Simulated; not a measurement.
# The self-interstitial Zn_i (6-fold void) in ZnS (F-43m) at charge +1, part 2 of 2

One charge state (+1) of a self-interstitial in ZnS (F-43m), run in a cell of 54 host atoms with 1 Zn put in.

Plane-wave PAW DFT, r2SCAN; relaxation and single points of a defect supercell at fixed charge in a uniform background.

So far: Set-up; Relaxation, r2SCAN.

## Step 2: Relaxation, r2SCAN (continued)

Level of this step: plane-wave PAW DFT, r2SCAN; relaxation of all atoms of a defect supercell at fixed charge in a uniform background; PAW set soft_1.

Relaxation path:

```csv
step,energy less that of the first step (eV),largest force component (eV/Å)
1,0.0000,3.6036
2,-1.5920,1.9009
3,-2.2625,0.3020
4,-2.3766,0.2137
5,-2.4417,0.1144
6,-2.4780,0.0747
7,-2.4840,0.0694
8,-2.4894,0.0229
9,-2.4893,0.0275
10,-2.4894,0.0230
11,-2.4893,0.0270
12,-2.4903,0.0060
13,-2.4906,0.0062
14,-2.4907,0.0037
```

Relaxation steps 9, 11 were tried and not accepted.

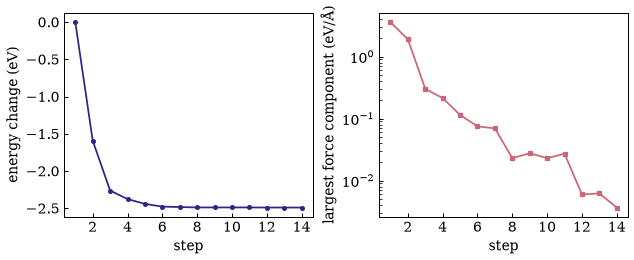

Energy and largest force along the relaxation.

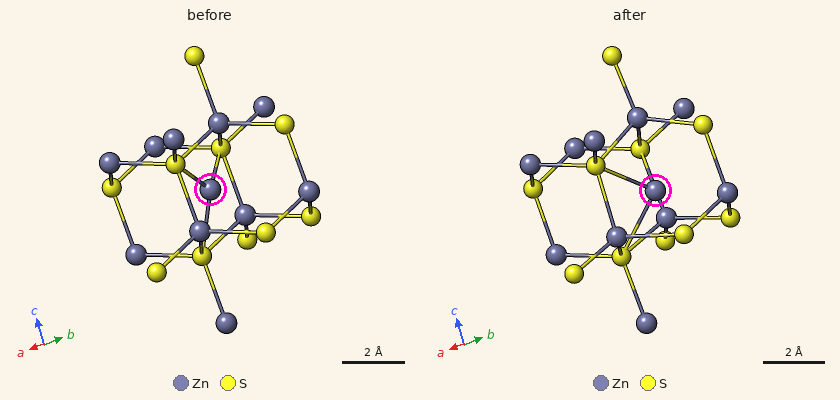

Before and after: the atoms that start within 5 Å of the centre. Zn55, which moves most, is ringed if it is among them.

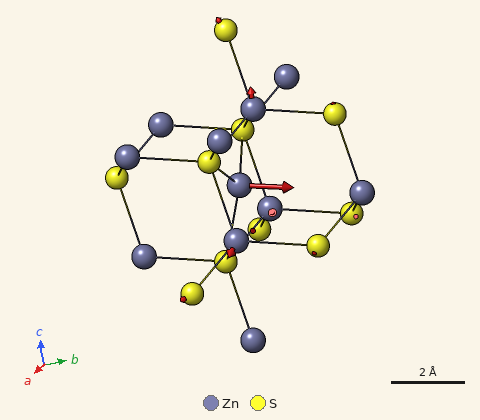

Displacements in the relaxation from the typed sites near the centre, exaggerated, the mean shift taken out; the longest in the cell stands for 0.93 Å.

The atoms that moved most (Å, from the sites as typed, ahead of the random displacement, the mean shift of all atoms taken out):

```csv
atom,dx,dy,dz,length
Zn55,0.557,-0.491,0.556,0.927
Zn7,0.180,0.102,-0.143,0.251
Zn29,-0.142,0.101,0.180,0.251
Zn11,-0.083,-0.152,-0.082,0.192
S38,0.045,0.101,-0.084,0.139
S22,-0.083,0.100,0.045,0.138
S40,-0.065,-0.010,-0.065,0.092
Zn3,-0.055,0.046,-0.051,0.088
```

The largest force component ends at 0.0037 eV/Å, within the tolerance of 0.02 eV/Å. The energy fell by 2.49 eV, counted from the randomly displaced start.

Neighbours of Zn55 at the end:

```csv
atom,distance (Å)
Zn7,2.488
Zn29,2.488
Zn11,2.506
S6,2.526
Zn17,2.572
S42,2.604
S4,2.605
S48,2.860
S10,2.861
```

## Step 3: Single point on the relaxed structure

Defect states can disperse in a cell of this size, so the energy is taken again at a 2×2×2 shifted mesh, on the relaxed structure. This run also reports how far each state near the gap is spread, and the spin density at the nuclei.

The sampling is now a 2×2×2 shifted mesh.

qp1_M1.point/input.yaml

```yaml
crystal:
  checkpoint: "../qp1_M1.relax.run"
  host: checkpoint
total_charge: 1
basis:
  ecutwfc: 500
  xc_grid: 2
hamiltonian:
  xc: r2scan
  pseudopotentials: { kind: paw, paw: { folder: soft_1 } }
kpoints:
  mp_grid: { grid: [2, 2, 2], shift: [0.5, 0.5, 0.5] }
magnetization:
  spin_polarized: true
  initial_magnetization: 1
  spin_locking: { lock_magnetization: hard }
scf:
  occupations: { method: fermi_dirac, width: 0.01 }
  max_iter: 100
output:
  forces: true
  eigenvalues: true
  charged_corrections:
    epsilon: 6.09
    static_epsilon: 9.21
    defect_position: [0.125, 0.291667, 0.791667]
  eigenstates: { localisation: true }
  populations: true
  efg: {}
checkpoint:
  read: "../qp1_M1.relax.run"
  write: "../qp1_M1.point.run"
  compress: false
  write_wavefunctions: false
  write_every: 100000
```

The run is started by

```console
dft run input.yaml --threads 8 --pin off --max-ram 15073MiB --backend cpu --events-out ev --progress --plain --runs-dir out
```

Numbers of over 12 decimals in the logs are rounded to 6 here.

Log:

```text
[...]
crystal.checkpoint: the structure is that of <dir>, a `relax` run, at its step 14: its result, under r2scan at a charge of 1 e; 55 atoms read, 0 with a starting moment; crystal.structure_sha256 for this input is
[...]
Crystal: 55 atoms, lattice volume = 1057.178 Å³
Basis set: ecut = 500 eV, 26813 PW (Γ), exchange–correlation on 180×180×180 points (8 copies of the dense FFT grid, shifted against one another)
Bands: 304, of which v1, the nominal top of the filled ones, is band 249 counted from 1 (248 counted from 0)
Symmetry: 1 space group operations
[...]
k-points: 4 of 8 (time reversal used)
[...]
Stability of the state it starts from, as read at its close in the collinear treatment: not read, because the mixer in use, unlike msr1, does not test its closes by its own steps (another_mixer); its run was given moments
Starting moments: Σ|m| = 1 μB on 55 of 55 sites; this step starts from the density that it was given
[...]
SCF iter  11: F=-117632.988681 eV  HF=-117632.988681 eV  |F-HF|=6.84e-10  |Δ(HF+E_count)|=   5.39e-8  Δρ=8.48e-7 (↑8.18e-7 ↓8.48e-7)  dr2=2.02e-8  dr2_τ=8.23e-11  dr2_m=3.80e-10  M=1.000 μB ∫|m|=1.111 μB  ethr=1.45e-11  ⟨swp⟩=3.9  Hψ=6695  notcnv=0
SCF 1 converged in 11 iterations: F = -117632.988681 eV  dr2 = 2.02e-8
[...]
this state was not tested for a lower state beside it, because the mixer in use, unlike msr1, does not test its closes by its own steps (another_mixer; see scf.mixing.algorithm and scf.lower_state_search)
SCF converged after 11 iterations
Magnetization: 1.0000 μB (249.0000 up, 248.0000 down)
Absolute magnetization: 1.1256 μB (∫|ρ↑−ρ↓|, with the PAW one-centre terms)
[...]
Per-site moments (μB) at R_I (Å): [(0.00331601, 0.955630), (0.00314137, 0.956289), (0.000200819, 0.952741), [... 52 left out ...]
Free energy (F): -117632.988681 eV
[...]
Internal energy: -117632.988681 eV  (E = F + TS)
E sigma→0 (E₀):  -117632.988681 eV
Fermi energy:    8.023200 (↑ 8.464644, ↓ 6.938838) eV
[...]
--- Forces (eV/Å), atoms counted from 1 ---
  atom   1  Zn     0.02995438     0.00785385     0.03717973
  atom   2  S     -0.03141297    -0.01739193    -0.02572364
  [... 1 atom left out ...]
  atom   4  S     -0.13186333    -0.04964200    -0.04647912
  [... 1 atom left out ...]
  atom   6  S     -0.02002163     0.09704800    -0.01986695
  atom   7  Zn     0.02266547     0.02254823     0.03379470
  [... 3 atoms left out ...]
  atom  11  Zn     0.02543568     0.02467412     0.02475508
  [... 5 atoms left out ...]
  atom  17  Zn    -0.00304017     0.05655835    -0.00300777
  atom  18  S     -0.02672506    -0.01979160    -0.02733716
  [... 10 atoms left out ...]
  atom  29  Zn     0.03330795     0.02313310     0.02263326
  [... 12 atoms left out ...]
  atom  42  S     -0.04651112    -0.05005387    -0.13182386
  [... 5 atoms left out ...]
  atom  48  S      0.07258051    -0.02490587    -0.00629756
  [... 6 atoms left out ...]
  atom  55  Zn     0.01940192    -0.03860283     0.01921395
  max |Σ_I F_I| component: 1.70e-3 eV/Å
--- PAW observables at the nuclei: V_zz in 10²¹ V/m², potentials from the cell's mean, atoms counted from 1 ---
  [... 6 lines on atoms farther from the defect left out ...]
  atom   4  S  V_zz =    -2.640874   η = 0.9446   by run symmetry: allowed
            electrostatic potential = -1632.686371 V   contact ρ = 19867.559852 e/Å³   contact ρ_s (e/Å³): all electrons +1.065831, valence +1.038929
  [... 2 lines on atoms farther from the defect left out ...]
  atom   6  S  V_zz =    +3.003699   η = 0.7399   by run symmetry: allowed
[...]
atom   7  Zn V_zz =    -5.808961   η = 0.4837   by run symmetry: allowed
[...]
atom  11  Zn V_zz =    -5.543347   η = 0.5051   by run symmetry: allowed
[...]
atom  17  Zn V_zz =    -3.553680   η = 0.2639   by run symmetry: allowed
[...]
atom  18  S  V_zz =    -0.270555   η = 0.8445   by run symmetry: allowed
[...]
atom  29  Zn V_zz =    -5.804710   η = 0.4860   by run symmetry: allowed
[...]
atom  42  S  V_zz =    -2.642576   η = 0.9478   by run symmetry: allowed
[...]
atom  48  S  V_zz =    -1.658813   η = 0.7083   by run symmetry: allowed
[...]
atom  55  Zn V_zz =    -0.922787   η = 0.3513   by run symmetry: allowed
[...]
--- Charged-cell corrections in eV (Makov–Payne, q = +1.000 e, ε = 6.090 of the electrons, 9.210 with the ions) ---
[...]
E_corr1          = +0.335193  (monopole, q²α_M/2εL)
  F Makov-Payne    = n/a  (the rows are of the electrons' constant alone; dft place-levels tells what screens the charge)
[...]
--- Band table (eV; the first three rows and the last of 8) ---
[...]
[... further k-points left out ...]
--- Löwdin populations: 55 sites ---
  site symbol       q [e]    m [muB]
     0     Zn     10.6711     0.0026
     1      S      7.1210     0.0033
  [... 1 atom left out ...]
     3      S      7.1246     0.0546
  [... 1 atom left out ...]
     5      S      7.1302     0.0563
     6     Zn     10.6988     0.0002
  [... 3 atoms left out ...]
    10     Zn     10.6992     0.0002
  [... 5 atoms left out ...]
    16     Zn     10.6988     0.0058
    17      S      7.1260     0.0005
  [... 10 atoms left out ...]
    28     Zn     10.6988     0.0002
  [... 12 atoms left out ...]
    41      S      7.1247     0.0546
  [... 5 atoms left out ...]
    47      S      7.1141     0.0476
  [... 6 atoms left out ...]
    54     Zn     11.1676     0.4931
  spilling = 0.010777 (of n_electrons = 497.000000)
```

Elapsed: 3.8 min, on 8 threads of Arm Neoverse V2, shared host; peak memory 13 GiB; 26 min of CPU time.

In the SCF lines HF is the Harris–Foulkes energy and dr2 the Hartree energy of the density residual, in eV; the loop may stop once dr2 is under the threshold and the program's other checks hold. Hψ counts applications of the Hamiltonian.

Under r2SCAN at a 2×2×2 shifted mesh the largest force component on this structure is 0.13 eV/Å, so it isn't at rest in these settings.

From eigenstates.tsv, first k-point; energies on the run's zero. The participation number counts the atoms that a state is spread over, of 55; bands count from 0.

```csv
spin,band,energy (eV),occupation,participation,largest share on,share
down,242,5.107,1.00,37.2,S28,0.04
down,243,5.212,1.00,41.0,S32,0.05
down,244,5.294,1.00,42.6,S20,0.04
down,245,5.304,1.00,42.0,S34,0.04
down,246,5.711,1.00,40.3,S32,0.04
down,247,5.720,1.00,40.1,S32,0.04
down,248,8.155,0.00,9.7,Zn55,0.28
down,249,9.099,0.00,46.2,Zn55,0.05
down,250,9.456,0.00,37.1,Zn11,0.06
down,251,9.757,0.00,38.0,Zn11,0.05
down,252,9.779,0.00,27.0,Zn29,0.08
up,243,5.198,1.00,39.7,S32,0.05
up,244,5.281,1.00,42.2,S20,0.04
up,245,5.290,1.00,41.6,S50,0.04
up,246,5.700,1.00,39.8,S32,0.04
up,247,5.707,1.00,39.5,S32,0.04
up,248,7.629,1.00,8.2,Zn55,0.31
up,249,9.037,0.00,49.2,Zn7,0.04
up,250,9.363,0.00,32.7,Zn55,0.07
up,251,9.672,0.00,25.7,Zn55,0.09
up,252,9.678,0.00,24.2,Zn55,0.09
up,253,9.739,0.00,37.1,Zn11,0.05
```

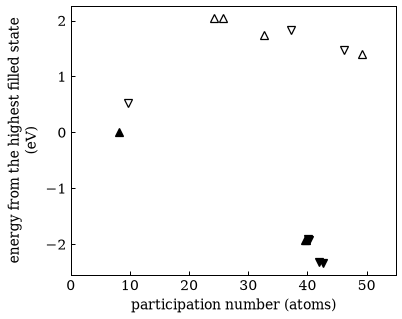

States next to the filling edge at the first k-point: energy against spread. Filled marks are occupied, open marks empty; triangles up and down are the spins.

Under r2SCAN at the first k-point of a 2×2×2 shifted mesh, the highest filled state is spin up, spread over 8 of 55 atoms, and the lowest empty one, 0.53 eV above it, is spin down, spread over 10 of 55 atoms.

Valence electrons by atom (Löwdin), nearest atoms first, with the excess over far atoms of the same element, which can also hold differences between inequivalent host sites (the log counts sites from 0):

```csv
atom,distance from the centre (Å),electrons,excess
Zn55,0.92,11.168,0.498
S6,2.25,7.130,0.009
S42,2.25,7.125,0.003
S4,2.25,7.125,0.003
Zn11,2.42,10.699,0.029
Zn7,2.47,10.699,0.029
Zn29,2.47,10.699,0.029
Zn17,3.49,10.699,0.029
```

The largest moments in the atoms' spheres: Zn55 0.23, S46 0.05, S10 0.04, S48 0.04, S4 0.04, S42 0.04 μB.

Isotropic hyperfine couplings from the contact spin densities (Fermi contact term with core polarisation, no dipolar part), the largest:

```csv
atom,isotope,distance from the centre (Å),contact spin density (e/Å³),A (MHz)
Zn55,67Zn,0.92,33.8,1401.7
S46,33S,3.55,1.17,59.8
S10,33S,3.53,1.15,58.6
S48,33S,3.53,1.15,58.5
S4,33S,2.25,1.07,54.2
S42,33S,2.25,1.07,54.2
S6,33S,2.25,0.989,50.3
Zn27,67Zn,4.46,0.224,9.3
Zn43,67Zn,4.45,0.224,9.3
Zn33,67Zn,5.20,0.223,9.3
```

From the caveats of place-levels on the r2SCAN run of this state at a 2×2×2 shifted mesh, each cut to its opening words:

- charge +1 (1 μB): it parts from the run at its places by a charge that spreads by about 1.7 Å along one vector (1.6 Å or more is wide), by its potential at epsilon 6.09, taken [...]
- charge +1 (1 μB): flagged: stability check not made

## Step 4: What came out

```
charge                                                                 : +1
total moment                                                           : 1.00 μB, locked in the input
energy gained in the first finished relaxation of this state as set up : 2.49 eV, from the start as set up
largest displacement from the places given at the start                : 0.93 Å
neighbours of Zn55                                                     : Zn 2.49, Zn 2.49, Zn 2.51, S 2.53, Zn 2.57, S 2.60, S 2.60 Å
highest filled state at the first k-point                              : spin up, spread over 8 of 55 atoms
lowest empty state at the first k-point                                : 0.53 eV above it, spin down, spread over 10 of 55 atoms
largest moment in an atom's sphere                                     : 0.23 μB on Zn55
largest contact hyperfine coupling                                     : 1402 MHz (67Zn, Zn55)
```

In words: At charge +1 the cell relaxes by 2.49 eV from its start (a figure that depends in part on that start) in its first finished relaxation; after the last one (r2SCAN) atoms stand up to 0.93 Å from the places given at the start; at the first k-point the highest filled state is spread over 8 of 55 atoms and the lowest empty one lies 0.53 eV above it. place-levels (r2SCAN) holds charge +1 at 1 μB, and puts (+2/+1) at 2.27 eV (no change of the lowest state) and (+1/0) at 2.11 eV (no change of the lowest state) above the valence top, with a gap of 2.70 eV. The energy fell by 2.491 eV from the randomly displaced start; against the sites as typed, Zn55 ends farthest off, by 0.93 Å, once the mean shift is taken out. Zn55 ends 0.92 Å from where it was put, so the defect's name tells the start alone. Against a neutral run at the same places, place-levels reads the difference in charge as wide (1.68 Å where it is widest against the cell, wide from 1.62 Å); the carrier so read can be that of either run. Limits: r2SCAN makes the gap too small and tends to spread out bound carriers; force components of up to 0.13 eV/Å remain in a run at the final settings.

[Logs are printed without paths, hosts, clocks, repeated set-up lines and the standing remarks that a program may print on its own settings, such as how far it seeks lower states.]

[Hosts, paths, dates, database ids (printed as entryN), source tags and the programs' standing remarks are cut or masked in the printed files.]

[A defect's name tells the site on which it was built; relaxed atoms can leave that site.]

[For some hosts the program warned that the k-mesh of the response run may be too coarse for force constants and the static dielectric constant; such warnings are not shown here.]
